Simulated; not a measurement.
# Al2O3 (R-3c): the host for defect calculations, part 3 of 3

Aim: the runs on the perfect crystal Al2O3 (R-3c) that a defect calculation needs first.

Plane-wave PAW DFT, PBEsol; relaxation of the host's cell and atoms (the session's first sound run).

So far. Step 3 (Dielectric tensors of the host): The principal values of the electronic dielectric tensor are 3.26, 3.30 and 3.30. The principal values of the static dielectric tensor are 9.72, 9.72 and 11.81.

### Step 7. Defect free supercell relaxed from displaced atoms

This step: plane-wave PAW DFT, PBEsol; relaxation of the defect-free supercell from random displacements, a test of the host's stability.

File pristine.rattled/input.yaml:

```yaml
crystal:
  lattice:
    - [4.7738674274, 2.7561936443, 8.6765380597]
    - [-4.7738674274, 2.7561936443, 8.6765380597]
    - [0.0, -5.5123872885, 8.6765380597]
  atoms:
    - { symbol: Al, position: [0.323960443, 0.323960443, 0.323960443] }
    - { symbol: Al, position: [0.426039557, 0.426039557, 0.426039557] }
    - { symbol: Al, position: [0.073960443, 0.073960443, 0.073960443] }
    - { symbol: Al, position: [0.176039557, 0.176039557, 0.176039557] }
    - { symbol: O, position: [0.2220701173, 0.0279298827, 0.375] }
    - { symbol: O, position: [0.4720701173, 0.125, 0.2779298827] }
    - { symbol: O, position: [0.0279298827, 0.375, 0.2220701173] }
    - { symbol: O, position: [0.375, 0.2220701173, 0.0279298827] }
    - { symbol: O, position: [0.125, 0.2779298827, 0.4720701173] }
    - { symbol: O, position: [0.2779298827, 0.4720701173, 0.125] }
    - { symbol: Al, position: [0.323960443, 0.323960443, 0.823960443] }
    - { symbol: Al, position: [0.426039557, 0.426039557, 0.926039557] }
    - { symbol: Al, position: [0.073960443, 0.073960443, 0.573960443] }
    - { symbol: Al, position: [0.176039557, 0.176039557, 0.676039557] }
    - { symbol: O, position: [0.2220701173, 0.0279298827, 0.875] }
    - { symbol: O, position: [0.4720701173, 0.125, 0.7779298827] }
    - { symbol: O, position: [0.0279298827, 0.375, 0.7220701173] }
    - { symbol: O, position: [0.375, 0.2220701173, 0.5279298827] }
    - { symbol: O, position: [0.125, 0.2779298827, 0.9720701173] }
    - { symbol: O, position: [0.2779298827, 0.4720701173, 0.625] }
    - { symbol: Al, position: [0.323960443, 0.823960443, 0.323960443] }
    - { symbol: Al, position: [0.426039557, 0.926039557, 0.426039557] }
    - { symbol: Al, position: [0.073960443, 0.573960443, 0.073960443] }
    - { symbol: Al, position: [0.176039557, 0.676039557, 0.176039557] }
    - { symbol: O, position: [0.2220701173, 0.5279298827, 0.375] }
    - { symbol: O, position: [0.4720701173, 0.625, 0.2779298827] }
    - { symbol: O, position: [0.0279298827, 0.875, 0.2220701173] }
    - { symbol: O, position: [0.375, 0.7220701173, 0.0279298827] }
    - { symbol: O, position: [0.125, 0.7779298827, 0.4720701173] }
    - { symbol: O, position: [0.2779298827, 0.9720701173, 0.125] }
    - { symbol: Al, position: [0.323960443, 0.823960443, 0.823960443] }
    - { symbol: Al, position: [0.426039557, 0.926039557, 0.926039557] }
    - { symbol: Al, position: [0.073960443, 0.573960443, 0.573960443] }
    - { symbol: Al, position: [0.176039557, 0.676039557, 0.676039557] }
    - { symbol: O, position: [0.2220701173, 0.5279298827, 0.875] }
    - { symbol: O, position: [0.4720701173, 0.625, 0.7779298827] }
    - { symbol: O, position: [0.0279298827, 0.875, 0.7220701173] }
    - { symbol: O, position: [0.375, 0.7220701173, 0.5279298827] }
    - { symbol: O, position: [0.125, 0.7779298827, 0.9720701173] }
    - { symbol: O, position: [0.2779298827, 0.9720701173, 0.625] }
    - { symbol: Al, position: [0.823960443, 0.323960443, 0.323960443] }
    - { symbol: Al, position: [0.926039557, 0.426039557, 0.426039557] }
    - { symbol: Al, position: [0.573960443, 0.073960443, 0.073960443] }
    - { symbol: Al, position: [0.676039557, 0.176039557, 0.176039557] }
    - { symbol: O, position: [0.7220701173, 0.0279298827, 0.375] }
    - { symbol: O, position: [0.9720701173, 0.125, 0.2779298827] }
    - { symbol: O, position: [0.5279298827, 0.375, 0.2220701173] }
    - { symbol: O, position: [0.875, 0.2220701173, 0.0279298827] }
    - { symbol: O, position: [0.625, 0.2779298827, 0.4720701173] }
    - { symbol: O, position: [0.7779298827, 0.4720701173, 0.125] }
    - { symbol: Al, position: [0.823960443, 0.323960443, 0.823960443] }
    - { symbol: Al, position: [0.926039557, 0.426039557, 0.926039557] }
    - { symbol: Al, position: [0.573960443, 0.073960443, 0.573960443] }
    - { symbol: Al, position: [0.676039557, 0.176039557, 0.676039557] }
    - { symbol: O, position: [0.7220701173, 0.0279298827, 0.875] }
    - { symbol: O, position: [0.9720701173, 0.125, 0.7779298827] }
    - { symbol: O, position: [0.5279298827, 0.375, 0.7220701173] }
    - { symbol: O, position: [0.875, 0.2220701173, 0.5279298827] }
    - { symbol: O, position: [0.625, 0.2779298827, 0.9720701173] }
    - { symbol: O, position: [0.7779298827, 0.4720701173, 0.625] }
    - { symbol: Al, position: [0.823960443, 0.823960443, 0.323960443] }
    - { symbol: Al, position: [0.926039557, 0.926039557, 0.426039557] }
    - { symbol: Al, position: [0.573960443, 0.573960443, 0.073960443] }
    - { symbol: Al, position: [0.676039557, 0.676039557, 0.176039557] }
    - { symbol: O, position: [0.7220701173, 0.5279298827, 0.375] }
    - { symbol: O, position: [0.9720701173, 0.625, 0.2779298827] }
    - { symbol: O, position: [0.5279298827, 0.875, 0.2220701173] }
    - { symbol: O, position: [0.875, 0.7220701173, 0.0279298827] }
    - { symbol: O, position: [0.625, 0.7779298827, 0.4720701173] }
    - { symbol: O, position: [0.7779298827, 0.9720701173, 0.125] }
    - { symbol: Al, position: [0.823960443, 0.823960443, 0.823960443] }
    - { symbol: Al, position: [0.926039557, 0.926039557, 0.926039557] }
    - { symbol: Al, position: [0.573960443, 0.573960443, 0.573960443] }
    - { symbol: Al, position: [0.676039557, 0.676039557, 0.676039557] }
    - { symbol: O, position: [0.7220701173, 0.5279298827, 0.875] }
    - { symbol: O, position: [0.9720701173, 0.625, 0.7779298827] }
    - { symbol: O, position: [0.5279298827, 0.875, 0.7220701173] }
    - { symbol: O, position: [0.875, 0.7220701173, 0.5279298827] }
    - { symbol: O, position: [0.625, 0.7779298827, 0.9720701173] }
    - { symbol: O, position: [0.7779298827, 0.9720701173, 0.625] }
basis:
  ecutwfc: 420
  xc_grid: 2
hamiltonian:
  xc: pbesol
kpoints:
  mp_grid: { grid: [1, 1, 1], shift: [0.25, 0.25, 0.25] }
scf:
  occupations: { method: fermi_dirac, width: 0.01 }
  max_iter: 80
output:
  forces: true
relax:
  f_tol: 0.01
  max_steps: 120
  random_displacement: { amplitude: 0.08, seed: 6586 }
checkpoint:
  write: "../pristine.rattled.run"
  compress: false
  write_wavefunctions: false
  write_every: 100000
```

On the command line:

```sh
$ dft run input.yaml --threads 8 --pin off --max-ram 22609MiB --backend cpu --events-out ev --progress --plain --runs-dir out
```

Numbers of over 12 decimals in the logs are rounded to 6 here.

The program printed:

```text
[...]
Crystal: 80 atoms, lattice volume = 684.980 Å³
Basis set: ecut = 420 eV, 13367 PW (Γ), exchange–correlation on 144×144×144 points (8 copies of the dense FFT grid, shifted against one another)
Bands: 272, of which v1, the nominal top of the filled ones, is band 192 counted from 1 (191 counted from 0)
Symmetry: 1 space group operations
k-points: 1
[...]
SCF iter   1: F=—  HF=-43825.803254 eV  |F-HF|=—  |Δ(HF+E_count)|=         —  Δρ=1.56e-2  dr2=1.25e0  ethr=1.77e-3  ⟨swp⟩=6.0  Hψ=1204  notcnv=0  defer=70
[...]
SCF iter   6: F=-43825.418542 eV  HF=-43825.418543 eV  |F-HF|=8.56e-7  |Δ(HF+E_count)|=   1.22e-5  Δρ=2.07e-5  dr2=1.97e-6  ethr=6.51e-10  ⟨swp⟩=4.0  Hψ=806  notcnv=0
SCF 1 converged in 6 iterations: F = -43825.418542 eV  dr2 = 1.97e-6
[...]
relax step   1: F+E_penalty+E_count = -43825.41854216 eV  Δ(F+E_penalty+E_count) = +0.000e0 eV  max|allowed force component| = 2.308e0 eV/Å  Δτ_max = 0.0000 Å  (6 SCF iters, dr2 threshold 2.50e-6 eV, accepted)
[...]
relax step   2: F+E_penalty+E_count = -43828.69206179 eV  Δ(F+E_penalty+E_count) = -3.274e0 eV  max|allowed force component| = 1.569e0 eV/Å  Δτ_max = 0.0657 Å  (6 SCF iters, dr2 threshold 1.00e-4 eV, accepted)
relax step   3: F+E_penalty+E_count = -43830.46642086 eV  Δ(F+E_penalty+E_count) = -1.774e0 eV  max|allowed force component| = 3.783e-2 eV/Å  Δτ_max = 0.0872 Å  (6 SCF iters, dr2 threshold 1.00e-4 eV, accepted)
relax step   4: F+E_penalty+E_count = -43830.46642773 eV  Δ(F+E_penalty+E_count) = -6.878e-6 eV  max|allowed force component| = 3.784e-2 eV/Å  Δτ_max = 0.0000 Å  (4 SCF iters, accepted)
SCF iter   1: F=—  HF=-43830.466800 eV  |F-HF|=—  |Δ(HF+E_count)|=         —  Δρ=2.30e-4  dr2=2.92e-4  ethr=1.58e-6  ⟨swp⟩=2.0  Hψ=519  notcnv=0  defer=73
[...]
SCF iter   5: F=-43830.467269 eV  HF=-43830.467269 eV  |F-HF|=1.01e-8  |Δ(HF+E_count)|=   2.35e-8  Δρ=2.01e-6  dr2=2.05e-8  ethr=2.60e-11  ⟨swp⟩=4.0  Hψ=771  notcnv=0
SCF 5 converged in 5 iterations: F = -43830.467269 eV  dr2 = 2.05e-8
relax step   5: F+E_penalty+E_count = -43830.46726908 eV  Δ(F+E_penalty+E_count) = -8.413e-4 eV  max|allowed force component| = 6.465e-4 eV/Å  Δτ_max = 0.0033 Å  (5 SCF iters, accepted)
SCF converged after 5 iterations
Free energy (F): -43830.467269 eV
[...]
Internal energy: -43830.467269 eV  (E = F + TS)
E sigma→0 (E₀):  -43830.467269 eV
Fermi energy:    10.686561 eV
[...]
--- Forces (eV/Å), atoms counted from 1 ---
  atom   1  Al     0.00007682    -0.00023025    -0.00016953
  atom   2  Al     0.00010840    -0.00009050    -0.00008520
  atom   3  Al     0.00003633    -0.00020538    -0.00048933
  atom   4  Al     0.00007146     0.00027476    -0.00061108
  atom   5  O      0.00013489     0.00034784    -0.00002512
  atom   6  O      0.00011984    -0.00013103     0.00017613
  atom   7  O      0.00017945     0.00004725     0.00006473
  atom   8  O      0.00013321    -0.00017092     0.00003477
  atom   9  O     -0.00010925     0.00027243    -0.00000340
  atom  10  O     -0.00017056    -0.00017485    -0.00002258
  atom  11  Al     0.00005244     0.00034677    -0.00031305
  atom  12  Al     0.00005250    -0.00012491     0.00009310
  atom  13  Al     0.00008549     0.00002145    -0.00009323
  atom  14  Al    -0.00042872    -0.00033817    -0.00010163
  atom  15  O     -0.00002415     0.00017025     0.00027482
  atom  16  O     -0.00003229    -0.00033330     0.00020840
  atom  17  O      0.00002492    -0.00011831     0.00014532
  atom  18  O     -0.00007026    -0.00017307    -0.00013811
  atom  19  O     -0.00001859    -0.00002429     0.00049668
  atom  20  O     -0.00021927     0.00008978     0.00025372
  atom  21  Al     0.00003532    -0.00013805     0.00003717
  atom  22  Al     0.00045868    -0.00002151    -0.00006181
  atom  23  Al    -0.00013824     0.00012153     0.00020725
  atom  24  Al    -0.00010049     0.00018550     0.00001287
  atom  25  O     -0.00008383    -0.00006893     0.00002428
  atom  26  O      0.00022322     0.00004979     0.00032283
  atom  27  O     -0.00009363     0.00010506    -0.00004483
  atom  28  O     -0.00015578    -0.00016627     0.00002185
  atom  29  O     -0.00038497     0.00008839     0.00007565
  atom  30  O      0.00014247     0.00017560     0.00023790
  atom  31  Al     0.00019285     0.00009652     0.00004229
  atom  32  Al    -0.00002101    -0.00013191    -0.00058898
  atom  33  Al     0.00038144     0.00023388    -0.00064599
  atom  34  Al     0.00003311    -0.00009836    -0.00019300
  atom  35  O      0.00024051    -0.00016779     0.00009785
  atom  36  O     -0.00006946    -0.00016671     0.00014471
  atom  37  O      0.00002006     0.00013708     0.00011873
  atom  38  O     -0.00012341     0.00009619     0.00014671
  atom  39  O      0.00010707    -0.00003981     0.00008390
  atom  40  O     -0.00001691     0.00013010    -0.00000536
[...]
atom  69  O     -0.00015326     0.00022225    -0.00002235
  atom  70  O      0.00008334     0.00014381    -0.00014335
  atom  71  Al    -0.00022101    -0.00005863    -0.00020042
  atom  72  Al     0.00003804    -0.00004022     0.00013887
  atom  73  Al    -0.00020185    -0.00036978     0.00029221
  atom  74  Al     0.00014132     0.00021749    -0.00002014
  atom  75  O     -0.00038355    -0.00023855     0.00010422
  atom  76  O     -0.00010979    -0.00007222     0.00020895
  atom  77  O      0.00015499     0.00018578     0.00000230
  atom  78  O     -0.00010071    -0.00014462     0.00033611
  atom  79  O     -0.00023877    -0.00013098     0.00000565
  atom  80  O      0.00028765     0.00001909     0.00001810
  max |Σ_I F_I| component: 4.26e-5 eV/Å
--- Relaxed structure (5 steps of the walk, 5 accepted, 0 SCFs on fresh bases) ---
  F+E_penalty+E_count = -43830.46726908 eV   max|allowed force component| = 6.465e-4 eV/Å
  atoms:
    - { symbol: Al, position: [0.323323, 0.323696, 0.324882] }
    - { symbol: Al, position: [0.425411, 0.425783, 0.426976] }
    - { symbol: Al, position: [0.073323, 0.073695, 0.074885] }
    - { symbol: Al, position: [0.175408, 0.175783, 0.176984] }
    - { symbol: O, position: [0.221390, 0.027705, 0.375939] }
    - { symbol: O, position: [0.471391, 0.124739, 0.278898] }
    - { symbol: O, position: [0.027335, 0.374738, 0.222962] }
    - { symbol: O, position: [0.374361, 0.221770, 0.028901] }
    - { symbol: O, position: [0.124368, 0.277705, 0.472963] }
    - { symbol: O, position: [0.277338, 0.471768, 0.125927] }
    - { symbol: Al, position: [0.323317, 0.323692, 0.824891] }
    - { symbol: Al, position: [0.425412, 0.425785, 0.926971] }
    - { symbol: Al, position: [0.073317, 0.073694, 0.574892] }
    - { symbol: Al, position: [0.175419, 0.175780, 0.676973] }
    - { symbol: O, position: [0.221395, 0.027705, 0.875932] }
    - { symbol: O, position: [0.471396, 0.124739, 0.778899] }
    - { symbol: O, position: [0.027338, 0.374735, 0.722958] }
    - { symbol: O, position: [0.374371, 0.221766, 0.528897] }
    - { symbol: O, position: [0.124363, 0.277706, 0.972961] }
    - { symbol: O, position: [0.277337, 0.471762, 0.625933] }
    - { symbol: Al, position: [0.323322, 0.823692, 0.324884] }
    - { symbol: Al, position: [0.425405, 0.925785, 0.426978] }
    - { symbol: Al, position: [0.073322, 0.573691, 0.074886] }
    - { symbol: Al, position: [0.175411, 0.675782, 0.176978] }
    - { symbol: O, position: [0.221397, 0.527706, 0.375931] }
    - { symbol: O, position: [0.471393, 0.624738, 0.278898] }
    - { symbol: O, position: [0.027338, 0.874737, 0.222962] }
    - { symbol: O, position: [0.374369, 0.721766, 0.028899] }
    - { symbol: O, position: [0.124369, 0.777702, 0.472962] }
    - { symbol: O, position: [0.277334, 0.971768, 0.125932] }
    - { symbol: Al, position: [0.323318, 0.823693, 0.824890] }
    - { symbol: Al, position: [0.425415, 0.925784, 0.926975] }
    - { symbol: Al, position: [0.073320, 0.573693, 0.574890] }
    - { symbol: Al, position: [0.175414, 0.675782, 0.676974] }
    - { symbol: O, position: [0.221393, 0.527710, 0.875930] }
    - { symbol: O, position: [0.471395, 0.624740, 0.778898] }
    - { symbol: O, position: [0.027334, 0.874736, 0.722962] }
    - { symbol: O, position: [0.374368, 0.721764, 0.528899] }
    - { symbol: O, position: [0.124363, 0.777708, 0.972962] }
    - { symbol: O, position: [0.277335, 0.971765, 0.625934] }
    - { symbol: Al, position: [0.823320, 0.323693, 0.324889] }
    - { symbol: Al, position: [0.925415, 0.425783, 0.426977] }
    - { symbol: Al, position: [0.573314, 0.073694, 0.074888] }
    - { symbol: Al, position: [0.675411, 0.175779, 0.176974] }
    - { symbol: O, position: [0.721398, 0.027703, 0.375930] }
    - { symbol: O, position: [0.971398, 0.124736, 0.278904] }
    - { symbol: O, position: [0.527337, 0.374734, 0.222958] }
    - { symbol: O, position: [0.874365, 0.221767, 0.028900] }
    - { symbol: O, position: [0.624366, 0.277707, 0.472962] }
    - { symbol: O, position: [0.777334, 0.471765, 0.125933] }
    - { symbol: Al, position: [0.823325, 0.323691, 0.824884] }
    - { symbol: Al, position: [0.925410, 0.425781, 0.926976] }
    - { symbol: Al, position: [0.573325, 0.073694, 0.574882] }
    - { symbol: Al, position: [0.675408, 0.175785, 0.676980] }
    - { symbol: O, position: [0.721394, 0.027705, 0.875934] }
    - { symbol: O, position: [0.971396, 0.124735, 0.778902] }
    - { symbol: O, position: [0.527332, 0.374738, 0.722964] }
    - { symbol: O, position: [0.874363, 0.221772, 0.528902] }
    - { symbol: O, position: [0.624366, 0.277707, 0.972958] }
    - { symbol: O, position: [0.777334, 0.471767, 0.625930] }
    - { symbol: Al, position: [0.823320, 0.823693, 0.324890] }
    - { symbol: Al, position: [0.925415, 0.925782, 0.426975] }
    - { symbol: Al, position: [0.573323, 0.573691, 0.074885] }
    - { symbol: Al, position: [0.675412, 0.675784, 0.176973] }
    - { symbol: O, position: [0.721397, 0.527708, 0.375926] }
    - { symbol: O, position: [0.971399, 0.624735, 0.278903] }
    - { symbol: O, position: [0.527329, 0.874741, 0.222958] }
    - { symbol: O, position: [0.874367, 0.721765, 0.028900] }
    - { symbol: O, position: [0.624364, 0.777707, 0.472961] }
    - { symbol: O, position: [0.777333, 0.971765, 0.125935] }
    - { symbol: Al, position: [0.823326, 0.823691, 0.824883] }
    - { symbol: Al, position: [0.925408, 0.925782, 0.926979] }
    - { symbol: Al, position: [0.573324, 0.573692, 0.574880] }
    - { symbol: Al, position: [0.675407, 0.675783, 0.676978] }
    - { symbol: O, position: [0.721400, 0.527705, 0.875928] }
    - { symbol: O, position: [0.971397, 0.624735, 0.778899] }
    - { symbol: O, position: [0.527335, 0.874739, 0.722961] }
    - { symbol: O, position: [0.874366, 0.721765, 0.528900] }
    - { symbol: O, position: [0.624371, 0.777705, 0.972958] }
    - { symbol: O, position: [0.777337, 0.971769, 0.625930] }
```

The job ended after 22 s (8 threads of Arm Neoverse V2, shared host; peak memory 1.3 GiB).

Relaxation path:

| step | energy less that of the first step (eV) | largest force component (eV/Å) |
| --- | --- | --- |
| 1 | 0.0000 | 2.3078 |
| 2 | -3.2735 | 1.5686 |
| 3 | -5.0479 | 0.0378 |
| 4 | -5.0479 | 0.0378 |
| 5 | -5.0487 | 0.0006 |

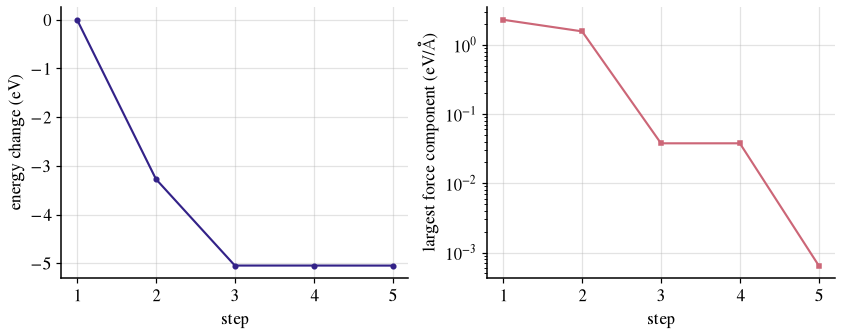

Energy and largest force along the relaxation.

The relaxation ends 63 meV an atom lower than the displaced start, with a largest force component of 6.5e-4 eV/Å.

### Step 8. What came out

* primitive cell vectors, lengths: 5.140, 5.140, 5.140 Å
* electronic dielectric constant: principal values (3.26, 3.30, 3.30)
* static dielectric constant: principal values (9.72, 9.72, 11.81)
* gap on the k-mesh of the response run (PBEsol): 6.03 eV
* supercell relaxed in its symmetry less the displaced and relaxed one: 0.000 eV
* energy an atom at one point at (¼, ¼, ¼) less that on the dense mesh: 0.004 eV

Step 7: The energy fell by 5.049 eV from the randomly displaced start; the atoms end within 0.005 Å of the sites as typed, once the mean shift is taken out. The displaced cell ends within 0.01 eV of the symmetric one relaxed in its symmetry, so no lower structure shows in this supercell. The k-mesh can miss the band edges, so this gap is an upper bound at this level. All at zero temperature.

[Logs are printed without paths, hosts, clocks, repeated set-up lines and the standing remarks that a program may print on its own settings, such as how far it seeks lower states.]

[Hosts, paths, dates, database ids (printed as entryN), source tags and the programs' standing remarks are cut or masked in the printed files.]

[Runs of the host that timed out are not shown.]

[For some hosts the program warned that the k-mesh of the response run may be too coarse for force constants and the static dielectric constant; such warnings are not always shown.]
